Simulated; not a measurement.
Single-point calculation, with input and output: CsSnI3

- system: CsSnI3 (P4/mmm, 5 atoms in the cell)
- method: DFT PBEsol, scalar-relativistic, plane waves, PAW, no spin polarisation

The structure derives from an entry of the Crystallography Open Database. It belongs to a series of runs on one base structure; here: ratio of the length along z to the lengths across it x 1.05, volume and fractional coordinates fixed. Figures and captions count atoms from 1; the log counts them from 0 in places.

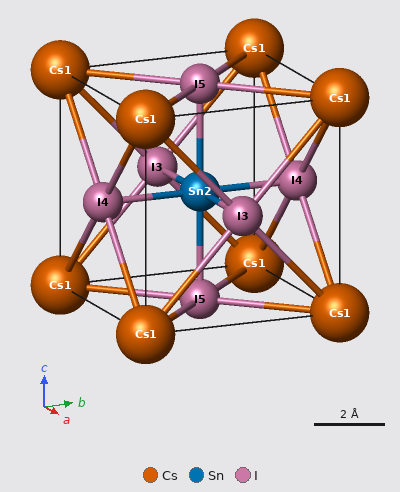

**Figure 1.** The structure (ball-and-stick view of the cell of the calculation, seen slightly off an axis; atoms are numbered from 1 in the order of the input). An atom can appear more than once, as a periodic image.

## Input
```yaml
crystal:
  lattice:
    - [6.1055905586, 0.0, 0.0]
    - [0.0, 6.1055905586, 0.0]
    - [0.0, 0.0, 6.4108700866]
  atoms:
    - { symbol: Cs, position: [0.0, 0.0, 0.0] }
    - { symbol: Sn, position: [0.5, 0.5, 0.5] }
    - { symbol: I, position: [0.0, 0.5, 0.5] }
    - { symbol: I, position: [0.5, 0.0, 0.5] }
    - { symbol: I, position: [0.5, 0.5, 0.0] }
basis:
  ecutwfc: 420
kpoints:
  mp_grid: { grid: [6, 6, 6] }
hamiltonian:
  xc: pbesol
scf:
  occupations: { method: gaussian, width: 0.03 }
output:
  forces: true
  stress: true
  eigenvalues: true
  write_density: true
  write_potential: true
  elf: true
  volumetric_format: npy
```

Launch command:
```bash
dft run input.yaml --threads 1 --pin off --max-ram 2560MiB --backend cpu --events-out ev --progress --plain --runs-dir out
```

## Log
```
Engine: dft, aarch64-unknown-linux-gnu
Pseudopotentials: kind: paw
Pseudopotential: Cs, paw, valence charge 9, recommended cutoff 420 eV (normal), Cs.paw
Pseudopotential: Sn, paw, valence charge 14, recommended cutoff 420 eV (normal), Sn.paw
Pseudopotential: I, paw, valence charge 17, recommended cutoff 420 eV (normal), I.paw
Functional definition: PBEsol
  exchange = pbesol_x
  correlation = pbesol_c
Crystal: 5 atoms, lattice volume = 238.986 Å³
Basis set: ecut = 420 eV, 4665 PW (Γ), exchange–correlation on 90×90×90 points (8 copies of the dense FFT grid, shifted against one another)
Bands: 45, of which v1, the nominal top of the filled ones, is band 37 counted from 1 (36 counted from 0)
Symmetry: 16 space group operations
Space group: P4/mmm (ITA 123), of the structure as read, at distance tolerance 6.2e-5 Å
k-points: 40 of 216
Non-local potential: Cs, projectors of the file, l = 0: 3, l = 1: 2, l = 2: 2, l = 3: 2
Non-local potential: Sn, projectors of the file, l = 0: 2, l = 1: 2, l = 2: 2, l = 3: 2
Non-local potential: I, projectors of the file, l = 0: 2, l = 1: 2, l = 2: 2, l = 3: 2
PAW form: soft (Blöchl's): semilocal exchange-correlation on the pseudo side does not see the compensation charge
PAW frozen core: Cs, regenerated for the run's functional, and the local potential with it (the file was generated under x = pbe(κ = 0.804, μ = 0.2195149727645171), c = pbe(β = 0.06672455060314922))
PAW frozen core: Sn, regenerated for the run's functional, and the local potential with it (the file was generated under x = pbe(κ = 0.804, μ = 0.2195149727645171), c = pbe(β = 0.06672455060314922))
PAW frozen core: I, regenerated for the run's functional, and the local potential with it (the file was generated under x = pbe(κ = 0.804, μ = 0.2195149727645171), c = pbe(β = 0.06672455060314922))
PAW one-centre angular grid: Cs, 194 points (default); XC on 64 Gauss nodes
PAW one-centre angular grid: Sn, 590 points (default); XC on 64 Gauss nodes
PAW one-centre angular grid: I, 590 points (default); XC on 64 Gauss nodes
Initial density: superposition of atomic densities (neutral atoms: chi_scale 0, normalization atom), corrected by the library's trained network
Initial wavefunctions: pseudopotential atomic-orbital guess
Functional: x = pbesol(κ = 0.804, μ = 0.12345679012345678), c = pbesol(β = 0.046)
SCF iter   1: F=—  HF=-33837.019521 eV  |F-HF|=—  |Δ(HF+E_count)|=         —  Δρ=1.67e-3  dr2=8.33e-3  ethr=1.77e-3  ⟨swp⟩=10.2  Hψ=8695  notcnv=0  defer=11
preconditioner: auto → Kerker (q_TF=auto, 2.244 Å⁻¹)  [metal: Δε(μ)=0.016 eV  Ē_g=9.619 eV  σ=0.030 eV  W_gap=0.29  n_scr=40 (ndim 8)  ℏωp=13.6 eV  f_vac=0.146  D(μ)=0.32/eV (n_scr^D=0)]
SCF iter   2: F=—  HF=-33837.016497 eV  |F-HF|=—  |Δ(HF+E_count)|=   3.02e-3  Δρ=1.19e-3  dr2=4.19e-3  ethr=1.13e-5  ⟨swp⟩=2.4  Hψ=3840  notcnv=0  defer=94
SCF iter   3: F=—  HF=-33837.017026 eV  |F-HF|=—  |Δ(HF+E_count)|=   5.29e-4  Δρ=6.19e-4  dr2=6.63e-4  ethr=5.66e-6  ⟨swp⟩=2.0  Hψ=3398  notcnv=0  defer=94
SCF iter   4: F=—  HF=-33837.016573 eV  |F-HF|=—  |Δ(HF+E_count)|=   4.54e-4  Δρ=3.07e-4  dr2=2.58e-4  ethr=8.95e-7  ⟨swp⟩=2.0  Hψ=3111  notcnv=0  defer=94
SCF iter   5: F=—  HF=-33837.016554 eV  |F-HF|=—  |Δ(HF+E_count)|=   1.84e-5  Δρ=1.15e-4  dr2=7.22e-5  ethr=3.49e-7  ⟨swp⟩=2.0  Hψ=3180  notcnv=0  defer=94
SCF iter   6: F=—  HF=-33837.016506 eV  |F-HF|=—  |Δ(HF+E_count)|=   4.77e-5  Δρ=3.67e-5  dr2=1.91e-5  ethr=9.76e-8  ⟨swp⟩=2.6  Hψ=2926  notcnv=0  defer=94
SCF iter   7: F=—  HF=-33837.016502 eV  |F-HF|=—  |Δ(HF+E_count)|=   4.55e-6  Δρ=3.19e-5  dr2=3.33e-6  ethr=2.58e-8  ⟨swp⟩=2.0  Hψ=2538  notcnv=0  defer=94
SCF iter   8: F=—  HF=-33837.016501 eV  |F-HF|=—  |Δ(HF+E_count)|=   9.65e-7  Δρ=8.17e-6  dr2=1.78e-7  ethr=4.51e-9  ⟨swp⟩=2.0  Hψ=3180  notcnv=0  defer=94
SCF iter   9: F=-33837.016501 eV  HF=-33837.016501 eV  |F-HF|=2.19e-8  |Δ(HF+E_count)|=   1.86e-7  Δρ=4.75e-6  dr2=5.07e-8  ethr=1.35e-10  ⟨swp⟩=17.1  Hψ=13105  notcnv=0
SCF 1 converged in 9 iterations: F = -33837.016501 eV  dr2 = 5.07e-8
  greatest PAW one-centre occupation: 0.999 electrons in one spin orbital (limit 2), on the I atom at site 3 (counted from 0), in its partial waves of l = 2
```

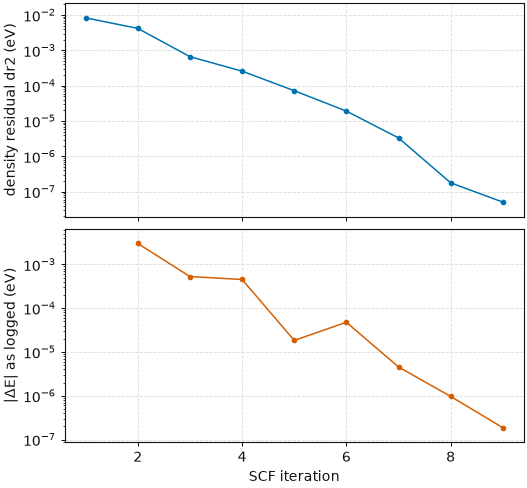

**Figure 2.** Convergence of the self-consistent field: density residual dr2 and size of the energy change against the SCF iteration. The residual falls at every step.

```
SCF converged after 9 iterations
Free energy (F): -33837.016501 eV
Harris-Foulkes:  -33837.016501 eV  (|F-HF|=2.19e-8)
Internal energy: -33837.016383 eV  (E = F + TS)
E sigma→0 (E₀):  -33837.016442 eV
Entropy (-TS):   -0.000118 eV (-0.024 meV/atom)
Fermi energy:    5.230140 eV
--- Per-component energies (eV) ---
  E_band       = -1430.669892
  E_kinetic    = 894.017813
  E_local      = -8832.295322  (includes V_loc(G=0)·N_el)
  E_nonlocal   = -266.426476
  E_hartree    = 4501.352190
  E_xc         = -933.355593
  E_vxc        = -607.647613  (∫ρ·V_xc dr)
  E_paw        = -23254.309087  (= ΣΔE_a)
  E_vpaw       = -1621.002140  (= ΣTr[D̂ρ^β])
  E_aug_tail   = 0.000036  (compensation charges beyond the density's cutoff)
  E_ewald      = -5947.665370
  E_core_change = 1.665426  (= ΣΔE_core)
  E_smearing   = -0.000118  (= −TS)
  E_closure    = 0.000000  (closes the sum)
  Σ components = -33837.016501   (vs F -33837.016501, Δ=0.00e0)
--- Forces (eV/Å), atoms counted from 1 ---
  atom   1  Cs    -0.00000000     0.00000000     0.00000000
  atom   2  Sn     0.00000000     0.00000000     0.00000000
  atom   3  I      0.00000000     0.00000000     0.00000000
  atom   4  I      0.00000000     0.00000000     0.00000000
  atom   5  I      0.00000000     0.00000000     0.00000000
  max |Σ_I F_I| component: 1.39e-28 eV/Å
--- Stress (GPa, compression-positive) ---
        0.041399       0.000000       0.000000
        0.000000       0.041399       0.000000
        0.000000       0.000000      -1.514985
  P = ⅓ Tr σ = -0.4774 GPa (-4.774 kbar)
--- Band table (eV; the first three rows and the last of 40) ---
  k-point 0: bands = ["-40.0169", "-40.0167", "-39.9781", "-39.9781", "-39.9727", "-39.9720", "-39.9126", "-39.8764", "-39.8764", "-39.8660", "-39.8660", "-39.8653", "-39.8651", "-39.7761", "-39.7753", "-17.0883", "-16.8500", "-16.8497", "-16.8297", "-16.8297", "-16.8212", "-8.1588", "-7.4374", "-7.3775", "-3.8608", "-3.8543", "-3.8543", "-1.0728", "0.3285", "0.3285", "0.6049", "2.8145", "2.8604", "2.8604", "2.9944", "2.9944", "3.0317", "7.2440", "8.1665", "8.2809", "8.5124", "8.5124", "8.6455", "9.2476", "10.1694"]
  k-point 1: bands = ["-40.0169", "-40.0167", "-39.9781", "-39.9781", "-39.9727", "-39.9720", "-39.9126", "-39.8764", "-39.8764", "-39.8660", "-39.8660", "-39.8653", "-39.8651", "-39.7761", "-39.7753", "-17.0882", "-16.8500", "-16.8494", "-16.8297", "-16.8297", "-16.8212", "-8.1336", "-7.4369", "-7.4104", "-3.8551", "-3.8529", "-3.8529", "-1.3082", "0.3457", "0.3457", "1.0312", "2.7803", "2.8208", "2.8208", "2.9616", "2.9616", "3.0069", "7.5116", "8.3731", "8.3770", "8.4499", "8.7308", "8.7503", "8.7503", "10.1025"]
  k-point 2: bands = ["-40.0169", "-40.0167", "-39.9781", "-39.9781", "-39.9727", "-39.9720", "-39.9126", "-39.8764", "-39.8764", "-39.8660", "-39.8660", "-39.8653", "-39.8651", "-39.7761", "-39.7753", "-17.0881", "-16.8500", "-16.8490", "-16.8298", "-16.8298", "-16.8212", "-8.0751", "-7.4843", "-7.4358", "-3.8502", "-3.8502", "-3.8444", "-1.6216", "0.3818", "0.3818", "1.7229", "2.7148", "2.7257", "2.7257", "2.9153", "2.9153", "3.1161", "6.9765", "8.1723", "8.7643", "8.8692", "8.9837", "9.3756", "9.3756", "9.9281"]
  k-point 39: bands = ["-40.0168", "-40.0168", "-39.9781", "-39.9780", "-39.9724", "-39.9724", "-39.9126", "-39.8764", "-39.8764", "-39.8660", "-39.8659", "-39.8652", "-39.8652", "-39.7761", "-39.7753", "-17.0871", "-16.8478", "-16.8472", "-16.8300", "-16.8300", "-16.8217", "-7.6976", "-7.6976", "-7.5188", "-3.8804", "-3.8804", "-3.8729", "-3.3885", "1.7834", "1.9297", "1.9297", "2.6467", "2.6586", "3.4132", "3.4132", "3.5131", "5.2141", "5.2462", "5.5531", "5.5531", "8.0876", "9.0570", "9.0570", "9.2458", "10.2596"]
```

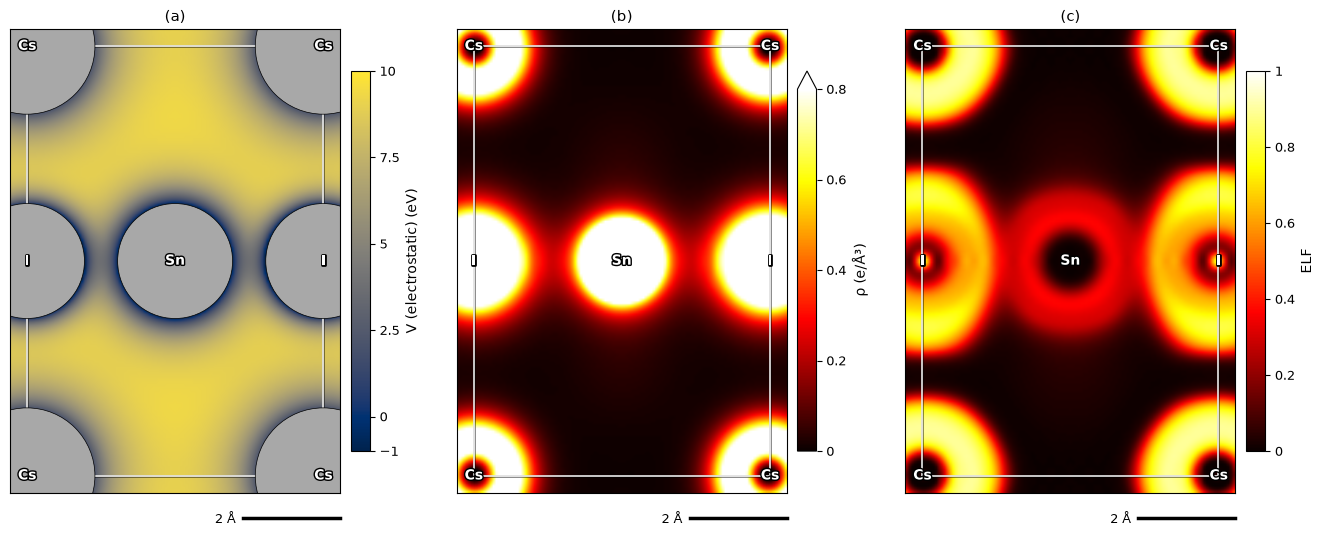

**Figure 3.** (a) electrostatic potential (local pseudopotential plus Hartree) felt by an electron; (b) valence electron density; (c) electron localisation function on the (101̄) plane of the conventional cell. Grey discs, where drawn, cover atomic cores. Sn–I (3.05 Å): ρ at the midpoint is about 0.25 e/Å³; the ELF peaks at about 0.65 in the valence shell of I, 1.2 Å from its nucleus, and drops to about 0.30 between the two atoms. Away from the nuclei the density in this plane falls to 0.003 e/Å³ at its lowest. The strong features right at Cs lie inside the PAW spheres (semicore, d or f shells) and say nothing about bonding. Outside the cores the potential energy rises away from the atoms and is highest about 2.3 Å from the nearest atoms; outside the discs it spans about 10 eV, and its zero is arbitrary. In a PAW calculation such maps are meaningful between the atoms, not at the nuclei.

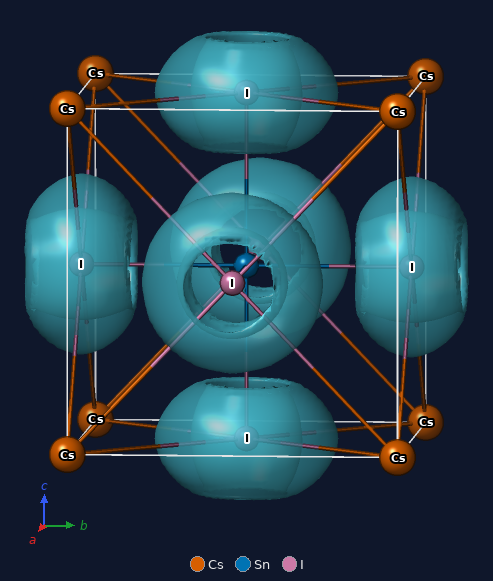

**Figure 4.** Isosurface of the electron localisation function at 0.7 (cyan), seen at an oblique angle. Only the valence region is drawn (cores and ρ < 0.01 e/Å³ removed). Sticks mark near contacts. The outline is the cell set on symmetry axes. Values along the shortest contacts: Sn–I (3.05 Å): the ELF peaks at about 0.65 in the valence shell of I, 1.2 Å from its nucleus, and drops to about 0.30 between the two atoms. Cs–I (4.32 Å): the ELF peaks at about 0.80 in the valence shell of I, 1.3 Å from its nucleus, and drops to about 0 between the two atoms, which marks a contact without a shared pair.

## Results in brief

| quantity | value |
| --- | --- |
| outcome | converged |
| space group (tolerance 0.01 Å) | P4/mmm (123) |
| electrons treated | 74 |
| free energy | −33837.0165 eV |
| Fermi energy | 5.230 eV |
| gap on the k-point mesh | 0.03 eV |
| pressure | −0.48 GPa |
| largest force (length of the vector) | under 0.001 eV/Å |
| hardware | 1 thread of Arm Neoverse V1, 24 GiB of memory available, shared host |
| wall time | 42 s |
| peak memory | 0.63 GiB |
